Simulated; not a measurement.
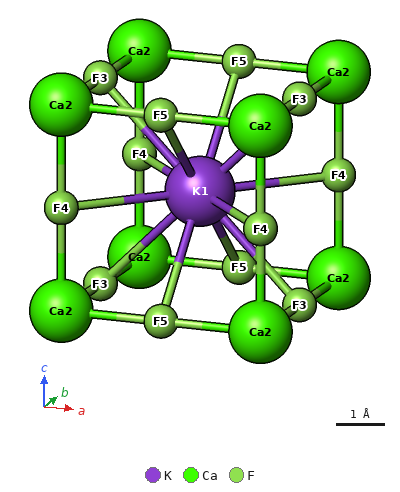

*The input geometry (ball-and-stick view of the cell of the calculation, seen slightly off an axis; atoms are numbered from 1 in the order of the input). An atom can appear more than once, as a periodic image.*

# KCaF₃: geometry relaxation

- system: KCaF₃ (Pm-3m, 5 atoms in the cell)
- method: DFT, PBE, plane waves, PAW, no spin polarisation

The structure derives from a Materials Project entry. Figures and captions count atoms from 1; the log counts them from 0 in places.

Log
```
Engine: dft, aarch64-unknown-linux-gnu
Pseudopotentials: kind: paw
Pseudopotential: K, paw, valence charge 9, recommended cutoff 420 eV (normal), K.paw
Pseudopotential: Ca, paw, valence charge 10, recommended cutoff 420 eV (normal), Ca.paw
Pseudopotential: F, paw, valence charge 7, recommended cutoff 420 eV (normal), F.paw
Functional definition: PBE
  parameter kappa = 0.804
  parameter beta = 0.06672455060314922
  exchange = pbe_x(kappa = kappa, mu = beta*pi^2/3)
  correlation = pbe_c(beta = beta)
Crystal: 5 atoms, lattice volume = 90.019 Å³
Basis set: ecut = 420 eV, 1791 PW (Γ), exchange–correlation on 60×60×60 points (8 copies of the dense FFT grid, shifted against one another)
Bands: 25, of which v1, the nominal top of the filled ones, is band 20 counted from 1 (19 counted from 0)
Symmetry: 48 space group operations
Space group: Pm-3m (ITA 221), of the structure as read, at distance tolerance 4.5e-5 Å
k-points: 20 of 216
Non-local potential: K, projectors of the file, l = 0: 3, l = 1: 2, l = 2: 2
Non-local potential: Ca, projectors of the file, l = 0: 3, l = 1: 2, l = 2: 2
Non-local potential: F, projectors of the file, l = 0: 2, l = 1: 2, l = 2: 1
PAW form: soft (Blöchl's): semilocal exchange-correlation on the pseudo side does not see the compensation charge
PAW one-centre angular grid: K, 110 points (default); XC on 64 Gauss nodes
PAW one-centre angular grid: Ca, 110 points (default); XC on 64 Gauss nodes
PAW one-centre angular grid: F, 110 points (default); XC on 64 Gauss nodes
Initial density: superposition of atomic densities (neutral atoms: chi_scale 0, normalization atom), corrected by the library's trained network
Initial wavefunctions: pseudopotential atomic-orbital guess
Functional: x = pbe(κ = 0.804, μ = 0.2195149727645171), c = pbe(β = 0.06672455060314922)
SCF iter   1: F=—  HF=-5788.580195 eV  |F-HF|=—  |Δ(HF+E_count)|=         —  Δρ=4.23e-4  dr2=6.24e-5  ethr=1.77e-3  ⟨swp⟩=8.8  Hψ=2779  notcnv=0
preconditioner: auto → Resta (q_TF=auto, 2.383 Å⁻¹)  ε∞=2.8  [insulator: Δε(μ)=6.143 eV  Ē_g=17.281 eV  σ=0.020 eV  W_gap=1.00  n_scr=18 (ndim 8)  ℏωp=23.5 eV  f_vac=0.110  D(μ)=0.00/eV (n_scr^D=0)  ε∞_Penn≈2.8]
SCF iter   2: F=—  HF=-5788.583320 eV  |F-HF|=—  |Δ(HF+E_count)|=   3.12e-3  Δρ=2.97e-4  dr2=4.66e-5  ethr=1.56e-7  ⟨swp⟩=3.5  Hψ=1369  notcnv=0  defer=9
SCF iter   3: F=—  HF=-5788.583407 eV  |F-HF|=—  |Δ(HF+E_count)|=   8.66e-5  Δρ=1.24e-4  dr2=1.25e-5  ethr=1.17e-7  ⟨swp⟩=2.0  Hψ=667  notcnv=0  defer=11
SCF iter   4: F=—  HF=-5788.583438 eV  |F-HF|=—  |Δ(HF+E_count)|=   3.15e-5  Δρ=6.26e-5  dr2=2.91e-6  ethr=3.13e-8  ⟨swp⟩=2.4  Hψ=738  notcnv=0  defer=11
SCF iter   5: F=—  HF=-5788.583447 eV  |F-HF|=—  |Δ(HF+E_count)|=   8.50e-6  Δρ=3.36e-5  dr2=8.24e-7  ethr=7.28e-9  ⟨swp⟩=2.1  Hψ=708  notcnv=0  defer=11
SCF iter   6: F=-5788.583447 eV  HF=-5788.583447 eV  |F-HF|=2.95e-8  |Δ(HF+E_count)|=   1.67e-7  Δρ=7.78e-6  dr2=4.89e-8  ethr=2.50e-10  ⟨swp⟩=6.0  Hψ=2923  notcnv=0
SCF 1 converged in 6 iterations: F = -5788.583447 eV  dr2 = 4.89e-8
  greatest PAW one-centre occupation: 0.995 electrons in one spin orbital (limit 2), on the Ca atom at site 1 (counted from 0), in its partial waves of l = 0
relax step   1: F+E_penalty+E_count = -5788.58344679 eV  Δ(F+E_penalty+E_count) = +0.000e0 eV  max|allowed force component| = 1.171e-29 eV/Å  Δτ_max = 0.0000 Å  P = -0.155 GPa  Ω = 90.019 Å³  (6 SCF iters, dr2 threshold 1.00e-7 eV, accepted)
Crystal: 5 atoms, lattice volume = 89.797 Å³
Basis set: ecut = 420 eV, 1743 PW (Γ), exchange–correlation on 60×60×60 points (8 copies of the dense FFT grid, shifted against one another)
Initial density: handed on by an earlier stage of this run
Initial wavefunctions: those handed on with the density
iter 1 solved again at ethr=1.02e-7 eV; its pass at ethr=3.10e-3 eV (dr2=4.09e-5 eV) is discarded
SCF iter   1: F=—  HF=-5788.582122 eV  |F-HF|=—  |Δ(HF+E_count)|=         —  Δρ=1.81e-4  dr2=4.52e-5  ethr=1.02e-7  ⟨swp⟩=2.0  Hψ=2741  notcnv=0
preconditioner: auto → Resta (q_TF=auto, 2.384 Å⁻¹)  ε∞=2.8  [insulator: Δε(μ)=6.152 eV  Ē_g=17.289 eV  σ=0.020 eV  W_gap=1.00  n_scr=18 (ndim 8)  ℏωp=23.5 eV  f_vac=0.110  D(μ)=0.00/eV (n_scr^D=0)  ε∞_Penn≈2.8]
SCF iter   2: F=—  HF=-5788.584129 eV  |F-HF|=—  |Δ(HF+E_count)|=   2.01e-3  Δρ=1.11e-4  dr2=9.82e-6  ethr=1.02e-7  ⟨swp⟩=2.0  Hψ=887  notcnv=0
SCF iter   3: F=—  HF=-5788.584126 eV  |F-HF|=—  |Δ(HF+E_count)|=   3.27e-6  Δρ=4.20e-5  dr2=2.36e-6  ethr=2.45e-8  ⟨swp⟩=2.3  Hψ=821  notcnv=0
SCF iter   4: F=—  HF=-5788.584126 eV  |F-HF|=—  |Δ(HF+E_count)|=   5.77e-7  Δρ=1.25e-5  dr2=1.36e-7  ethr=5.89e-9  ⟨swp⟩=2.1  Hψ=771  notcnv=0
SCF iter   5: F=-5788.584126 eV  HF=-5788.584126 eV  |F-HF|=3.32e-9  |Δ(HF+E_count)|=   5.58e-8  Δρ=2.70e-6  dr2=5.33e-9  ethr=1.51e-10  ⟨swp⟩=7.0  Hψ=2690  notcnv=0
SCF 2 converged in 5 iterations: F = -5788.584126 eV  dr2 = 5.33e-9
relax step   2: F+E_penalty+E_count = -5788.58412569 eV  Δ(F+E_penalty+E_count) = -6.789e-4 eV  max|allowed force component| = 5.746e-30 eV/Å  Δτ_max = 0.0000 Å  P = -0.025 GPa  Ω = 89.797 Å³  energy of the carried Pulay correction = +5.535e-4 eV  (5 SCF iters, dr2 threshold 6.04e-8 eV, accepted)
Initial wavefunctions: pseudopotential atomic-orbital guess (no wavefunctions were taken with the density)
iter 1 solved again at ethr=1.06e-7 eV; its pass at ethr=3.10e-3 eV (dr2=4.23e-5 eV) is discarded
SCF iter   1: F=—  HF=-5788.581517 eV  |F-HF|=—  |Δ(HF+E_count)|=         —  Δρ=3.59e-5  dr2=2.17e-7  ethr=1.06e-7  ⟨swp⟩=3.2  Hψ=4060  notcnv=0
preconditioner: auto → Resta (q_TF=auto, 2.384 Å⁻¹)  ε∞=2.8  [insulator: Δε(μ)=6.156 eV  Ē_g=17.293 eV  σ=0.020 eV  W_gap=1.00  n_scr=18 (ndim 8)  ℏωp=23.5 eV  f_vac=0.110  D(μ)=0.00/eV (n_scr^D=0)  ε∞_Penn≈2.8]
SCF iter   2: F=—  HF=-5788.583541 eV  |F-HF|=—  |Δ(HF+E_count)|=   2.02e-3  Δρ=1.56e-5  dr2=6.34e-8  ethr=5.44e-10  ⟨swp⟩=3.0  Hψ=1164  notcnv=0
SCF iter   3: F=—  HF=-5788.583541 eV  |F-HF|=—  |Δ(HF+E_count)|=   4.01e-8  Δρ=1.00e-5  dr2=2.35e-8  ethr=1.59e-10  ⟨swp⟩=1.0  Hψ=500  notcnv=0
SCF iter   4: F=—  HF=-5788.583541 eV  |F-HF|=—  |Δ(HF+E_count)|=   3.46e-8  Δρ=6.64e-7  dr2=3.16e-10  ethr=5.89e-11  ⟨swp⟩=2.0  Hψ=864  notcnv=0
SCF iter   5: F=—  HF=-5788.583541 eV  |F-HF|=—  |Δ(HF+E_count)|=  5.18e-11  Δρ=5.44e-7  dr2=1.47e-10  ethr=1.00e-12  ⟨swp⟩=6.2  Hψ=2361  notcnv=0
SCF iter   6: F=-5788.583541 eV  HF=-5788.583541 eV  |F-HF|=1.55e-11  |Δ(HF+E_count)|=  2.18e-11  Δρ=1.41e-7  dr2=1.22e-11  ethr=1.00e-12  ⟨swp⟩=4.0  Hψ=2379  notcnv=0
SCF 3 converged in 6 iterations: F = -5788.583541 eV  dr2 = 1.22e-11
relax step   3: F+E_penalty+E_count = -5788.58354078 eV  Δ(F+E_penalty+E_count) = +5.849e-4 eV  max|allowed force component| = 4.667e-30 eV/Å  Δτ_max = 0.0000 Å  P = -0.039 GPa  Ω = 89.797 Å³  stress off target by 3.85e-2 GPa  SCF on the basis re-selected at this cell (its energy is not comparable with the rows above)  (6 SCF iters)
```

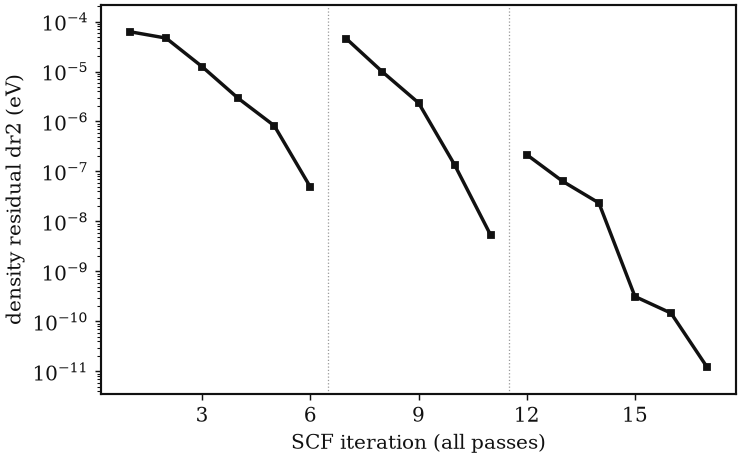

*Convergence of the self-consistent field: density residual dr2 against the SCF iteration. The dotted lines part the SCF passes of the relaxation: geometry steps, rejected trials and re-solves on a re-selected basis.*

The passes take 6, 5 and 6 iterations.

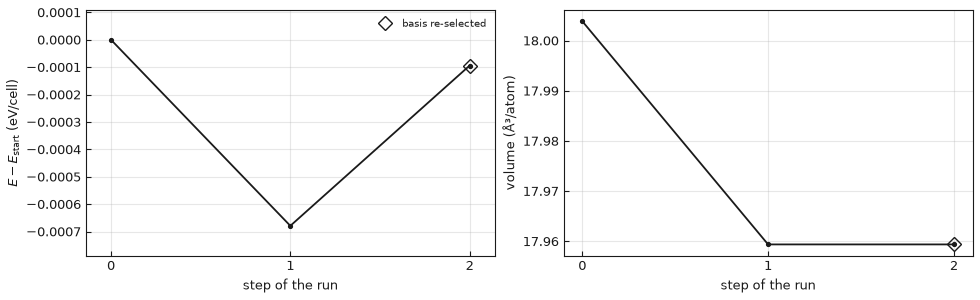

*Progress of the relaxation, step by step (the first geometry is step 0 here and step 1 in the log).*

The atoms keep their places relative to the cell (all moves are under 0.005 Å). The volume changes by −0.2 %, with a = b = c 4.482 → 4.478 Å (−0.1 %). The space group stays Pm-3m (No. 221). The energy falls by 0.7 meV per cell of the calculation in 1 geometry step. All forces vanish by symmetry, so only the cell relaxes. Pressure: −0.16 GPa at the start and −0.04 GPa at the end. A last SCF at the same geometry on a re-selected plane-wave basis shifts the energy by +0.6 meV per cell of the calculation.

```
basis re-selected at this cell: Δ(F+E_penalty+E_count) = +5.849e-4 eV, ΔP = -0.014 GPa vs the last step (what re-selecting the basis moved, of the pressure what is left beyond the Pulay correction that the steps carried, after the strain that the cell walked since its last selection, with what the two solves' SCF thresholds leave and, on support functions, any second-order correction that the steps lacked; it is no measure of the basis error at this ecutwfc). This SCF's stress stands 3.85e-2 GPa from its target on what of the cell is left free (relax.cell.stress_tol is 5.00e-2 GPa) and its largest allowed force component is 4.67e-30 eV/Å (relax.f_tol is 5.00e-3 eV/Å): within both
SCF converged after 6 iterations
Free energy (F): -5788.583541 eV
Harris-Foulkes:  -5788.583541 eV  (|F-HF|=1.55e-11)
Internal energy: -5788.583541 eV  (E = F + TS)
E sigma→0 (E₀):  -5788.583541 eV
Fermi energy:    4.283689 eV
--- Per-component energies (eV) ---
  E_band       = -365.046115
  E_kinetic    = 1154.335024
  E_local      = -3242.693652  (includes V_loc(G=0)·N_el)
  E_nonlocal   = 296.007267
  E_hartree    = 1182.536351
  E_xc         = -514.700640
  E_vxc        = -646.531621  (∫ρ·V_xc dr)
  E_paw        = -2241.541457  (= ΣΔE_a)
  E_vpaw       = -291.241967  (= ΣTr[D̂ρ^β])
  E_aug_tail   = 0.006195  (compensation charges beyond the density's cutoff)
  E_ewald      = -2422.532629
  E_smearing   = -0.000000  (= −TS)
  E_closure    = 0.000000  (closes the sum)
  Σ components = -5788.583541   (vs F -5788.583541, Δ=0.00e0)
--- Forces (eV/Å), atoms counted from 1 ---
  atom   1  K     -0.00000000    -0.00000000    -0.00000000
  atom   2  Ca     0.00000000     0.00000000    -0.00000000
  atom   3  F     -0.00000000    -0.00000000    -0.00000000
  atom   4  F      0.00000000     0.00000000    -0.00000000
  atom   5  F      0.00000000    -0.00000000    -0.00000000
  max |Σ_I F_I| component: 1.26e-29 eV/Å
--- Stress (GPa, compression-positive) ---
       -0.038546      -0.000000       0.000000
       -0.000000      -0.038546       0.000000
        0.000000       0.000000      -0.038546
  P = ⅓ Tr σ = -0.0385 GPa (-0.385 kbar)
--- Band table (eV; the first three rows and the last of 20) ---
  k-point 0: bands = ["-34.3063", "-25.5258", "-18.0156", "-17.9079", "-17.9079", "-15.4513", "-15.4513", "-15.4513", "-8.9811", "-8.9811", "-8.9811", "0.3046", "0.3046", "0.3046", "0.8000", "0.8000", "0.8000", "1.0069", "1.0069", "1.0069", "7.3339", "10.0835", "10.0835", "10.0835", "10.2759"]
  k-point 1: bands = ["-34.3051", "-25.5250", "-18.0934", "-17.9657", "-17.9074", "-15.4502", "-15.4502", "-15.2535", "-8.9862", "-8.9792", "-8.9792", "0.2047", "0.3186", "0.3186", "0.7579", "0.7579", "0.7693", "0.7829", "0.9839", "0.9839", "7.6836", "10.1598", "10.2496", "10.2496", "10.4123"]
  k-point 2: bands = ["-34.3027", "-25.5234", "-18.3041", "-17.9831", "-17.9062", "-15.4478", "-15.4478", "-14.8966", "-8.9963", "-8.9754", "-8.9754", "-0.0827", "0.3632", "0.3632", "0.4630", "0.6481", "0.6481", "0.7092", "0.9508", "0.9508", "8.5640", "10.3354", "10.4643", "10.6262", "10.6262"]
  k-point 19: bands = ["-34.2920", "-25.5169", "-18.3959", "-18.3959", "-18.3959", "-14.7255", "-14.7255", "-14.7255", "-9.0341", "-9.0341", "-9.0341", "-0.5255", "-0.1152", "-0.1152", "-0.0740", "-0.0740", "-0.0740", "1.1779", "1.1779", "1.1779", "10.8915", "10.8915", "10.8915", "11.2205", "11.2205"]
--- Relaxed structure (2 steps of the walk, 2 accepted, 1 SCFs on fresh bases) ---
  F+E_penalty+E_count = -5788.58354078 eV   max|allowed force component| = 4.667e-30 eV/Å   (the final SCF, on the basis selected at the relaxed cell)
  cell:  # Å, volume = 89.7969 Å³
    - [4.478030553910529, -4.4135894558874153e-35, 0.0]
    - [-4.4135894558874153e-35, 4.478030553910529, 0.0]
    - [0.0, 0.0, 4.478030553910529]
  atoms:
    - { symbol: K, position: [0.5, 0.5, 0.5] }
    - { symbol: Ca, position: [-3.2453531148879784e-37, -1.1190872809958545e-37, -1.7345852855435748e-37] }
    - { symbol: F, position: [-1.2198051362854812e-36, 0.5, 8.393154607468908e-39] }
    - { symbol: F, position: [-1.4995769565344452e-36, 1.1190872809958545e-37, 0.5] }
    - { symbol: F, position: [0.5, 2.7977182024895215e-38, 8.393154607468908e-39] }
```

Trajectory as extended XYZ (Å, eV, eV/Å), 3 frames, from step=1 to step=3
```
5
Lattice="4.4817 0.0000 0.0000 0.0000 4.4817 0.0000 0.0000 0.0000 4.4817" Properties=species:S:1:pos:R:3:forces:R:3 step=1 energy=-5788.58345 pressure_GPa=-0.16
K     2.2409    2.2409    2.2409    0.0000   0.0000   0.0000
Ca    0.0000    0.0000    0.0000    0.0000   0.0000   0.0000
F     0.0000    2.2409    0.0000    0.0000   0.0000   0.0000
F     0.0000    0.0000    2.2409    0.0000   0.0000   0.0000
F     2.2409    0.0000    0.0000    0.0000   0.0000   0.0000
5
Lattice="4.4780 0.0000 0.0000 0.0000 4.4780 0.0000 0.0000 0.0000 4.4780" Properties=species:S:1:pos:R:3:forces:R:3 step=2 energy=-5788.58413 pressure_GPa=-0.02
K     2.2390    2.2390    2.2390    0.0000   0.0000   0.0000
Ca    0.0000    0.0000    0.0000    0.0000   0.0000   0.0000
F     0.0000    2.2390    0.0000    0.0000   0.0000   0.0000
F     0.0000    0.0000    2.2390    0.0000   0.0000   0.0000
F     2.2390    0.0000    0.0000    0.0000   0.0000   0.0000
5
Lattice="4.4780 0.0000 0.0000 0.0000 4.4780 0.0000 0.0000 0.0000 4.4780" Properties=species:S:1:pos:R:3:forces:R:3 step=3 energy=-5788.58354 pressure_GPa=-0.04
K     2.2390    2.2390    2.2390    0.0000   0.0000   0.0000
Ca    0.0000    0.0000    0.0000    0.0000   0.0000   0.0000
F     0.0000    2.2390    0.0000    0.0000   0.0000   0.0000
F     0.0000    0.0000    2.2390    0.0000   0.0000   0.0000
F     2.2390    0.0000    0.0000    0.0000   0.0000   0.0000
```

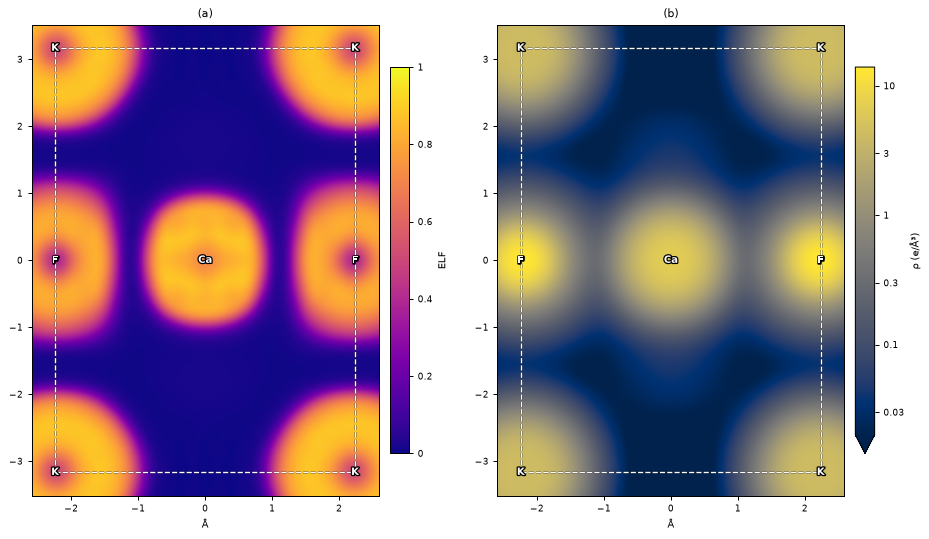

*(a) electron localisation function; (b) valence electron density on the (101) plane of the conventional cell.*

The section cuts through K, Ca and F sites. K–F (3.17 Å): ρ is about 0.04 e/Å³ halfway; the ELF is about 0 at the midpoint (a largely ionic contact). Away from the nuclei the density in this plane falls to 0.007 e/Å³ at its lowest. The strong features right at K and Ca lie inside the PAW spheres (semicore, d or f shells) and say nothing about bonding. Core electrons are frozen (PAW), so the fields are smoothed inside the atomic spheres.

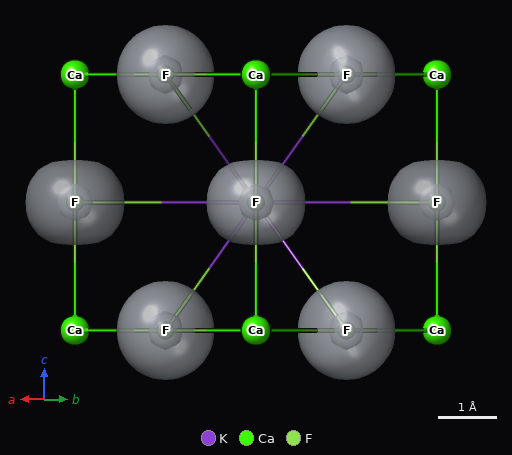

*Isosurface of the electron localisation function at 0.7 (grey), seen along [110]. Only the valence region is drawn (cores and ρ < 0.01 e/Å³ removed). Sticks mark near contacts. The outline is the cell set on symmetry axes.*

Along the contacts the grid gives the following. Ca–F (2.24 Å): the ELF peaks at about 0.85 in the valence shell of F, 0.6 Å from its nucleus, and drops to about 0.05 between the two atoms, as expected for two separate closed shells. K–F (3.17 Å): the ELF is about 0 at the midpoint, which marks two separate closed shells.

This output came from the following input.

Input file
```yaml
crystal:
  lattice:
    - [4.481726, 0.0, 0.0]
    - [0.0, 4.481726, 0.0]
    - [0.0, 0.0, 4.481726]
  atoms:
    - { symbol: K, position: [0.5, 0.5, 0.5] }
    - { symbol: Ca, position: [0.0, 0.0, 0.0] }
    - { symbol: F, position: [0.0, 0.5, 0.0] }
    - { symbol: F, position: [0.0, 0.0, 0.5] }
    - { symbol: F, position: [0.5, 0.0, 0.0] }
kpoints:
  mp_grid: { grid: [6, 6, 6] }
hamiltonian:
  xc: pbe
scf:
  occupations: { method: fermi_dirac, width: 0.02 }
relax:
  f_tol: 0.005
  cell: {}
output:
  write_density: true
  write_potential: true
  elf: true
  volumetric_format: npy
```

Run as:
```bash
dft run input.yaml --threads 4 --pin off --max-ram 5529MiB --backend cpu --events-out ev --progress --plain --runs-dir out
```

Summary

```json
{"quantity": "outcome", "value": "converged"}
{"quantity": "space group (tolerance 0.01 Å)", "value": "Pm-3m (221)"}
{"quantity": "electrons treated", "value": "40"}
{"quantity": "free energy", "value": "−5788.5835 eV"}
{"quantity": "Fermi energy", "value": "4.284 eV"}
{"quantity": "gap on the k-point mesh", "value": "6.16 eV"}
{"quantity": "pressure", "value": "−0.04 GPa"}
{"quantity": "final volume", "value": "89.80 Å³"}
{"quantity": "largest force (length of the vector) at the end", "value": "under 0.001 eV/Å"}
{"quantity": "final cell", "value": "a = 4.478 Å, b = 4.478 Å, c = 4.478 Å, α = 90.00°, β = 90.00°, γ = 90.00°"}
{"quantity": "hardware", "value": "4 threads of Arm Neoverse V2, 24 GiB of memory available, shared host"}
{"quantity": "wall time", "value": "2.1 s (CPU time 7.2 s)"}
{"quantity": "peak memory", "value": "0.38 GiB"}
```
